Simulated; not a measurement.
# Charge states of Ca_i in CaO

A Ca interstitial, placed in a void with 8 neighbours (Ca_i) in CaO (Fm3̄m), in a supercell of 54 atoms. The energies are r²SCAN results of an electronic-structure code. Zero on the horizontal axis is the valence edge.

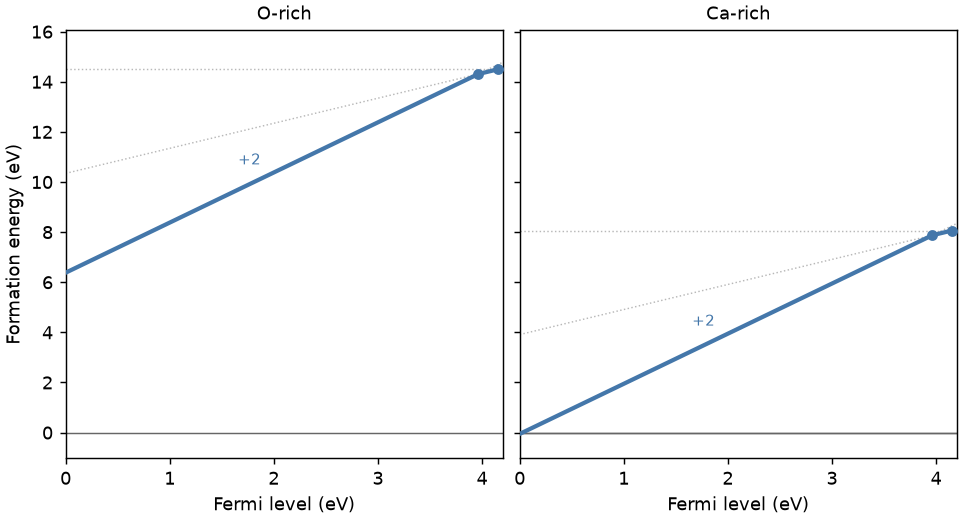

From the valence edge to the conduction edge the lowest charge state goes +2 → +1 → 0. The transition levels are ε(+2/+1) = 3.96 eV and ε(+1/0) = 4.15 eV above the valence edge. ε(+1/0) lies so close to a band edge that a cell of 54 atoms can't tell it from a shallow level. The range of +1 is narrower than the shift that the finite-size corrections give these levels, so it is uncertain. Going from O-rich to Ca-rich conditions lowers all formation energies by 6.43 eV and leaves the transition levels where they are. Dotted lines continue the other charge states. Under Ca-rich conditions the energy falls below zero for some positions of the Fermi level, where the crystal would take up the defect by itself. Each limit is set by that element alone; where another compound of these elements is stable, the true range is narrower. Charge states from +2 to −1 were run. In charge state −1 carriers would sit in a band of the host, so it is left out. Only this site was run; in some charge states another one may be lower. Charged states carry corrections for the periodic images and the potential's zero, of up to 1.42 eV. The gap is 4.20 eV in r²SCAN, as a rule still less than the measured one.

Values given without a source come from calculations.

Wall times in the study that this comes from, which may hold more runs than are used here, all on 8 threads of Arm Neoverse N1, shared host:

| run | level | formula | atoms | charge | k-mesh | cutoff | runs | wall time |
| --- | --- | --- | --- | --- | --- | --- | --- | --- |
| relaxation of atoms | r2SCAN, spin-polarised | Ca28O27 | 55 | -1 | 1×1×1 | 500 eV | 1 | 6.4 min |
| relaxation of atoms | r2SCAN | Ca28O27 | 55 | 0 | 1×1×1 | 500 eV | 1 | 3.6 min |
| relaxation of atoms | r2SCAN, spin-polarised | Ca28O27 | 55 | +1 | 1×1×1 | 500 eV | 1 | 6.6 min |
| relaxation of atoms | r2SCAN | Ca28O27 | 55 | +2 | 1×1×1 | 500 eV | 1 | 2.2 min |
| relaxation of atoms | r2SCAN, spin-polarised | Ca28O27 | 55 | 0 | 1×1×1 | 500 eV | 1 | 5.9 min |
| SCF and bands | r2SCAN | CaO | 2 | 0 | 3×3×3 | 500 eV | 1 | 1.7 s |
| SCF and fields at the nuclei, from a saved state | r2SCAN, spin-polarised | Ca28O27 | 55 | -1 | 2×2×2 | 500 eV | 1 | 4.3 min |
| SCF, from a saved state | r2SCAN | Ca28O27 | 55 | 0 | 2×2×2 | 500 eV | 4 | 91 s to 2 min each |
| SCF and fields at the nuclei, from a saved state | r2SCAN, spin-polarised | Ca28O27 | 55 | +1 | 2×2×2 | 500 eV | 1 | 4.3 min |
| SCF, from a saved state | r2SCAN | Ca28O27 | 55 | +2 | 2×2×2 | 500 eV | 1 | 1.7 min |
| SCF and fields at the nuclei, from a saved state | r2SCAN, spin-polarised | Ca28O27 | 55 | 0 | 2×2×2 | 500 eV | 1 | 5.1 min |
| SCF and bands | r2SCAN | CaO | 2 | 0 | 6×6×6 | 500 eV | 1 | 3.1 s |
| place-levels (post-processing) | r2SCAN | Ca28O27 | 55 | 0 | – | – | 1 | 1 s |

Each time is that of one step. Some steps read the files of earlier runs, which need not all be listed here.
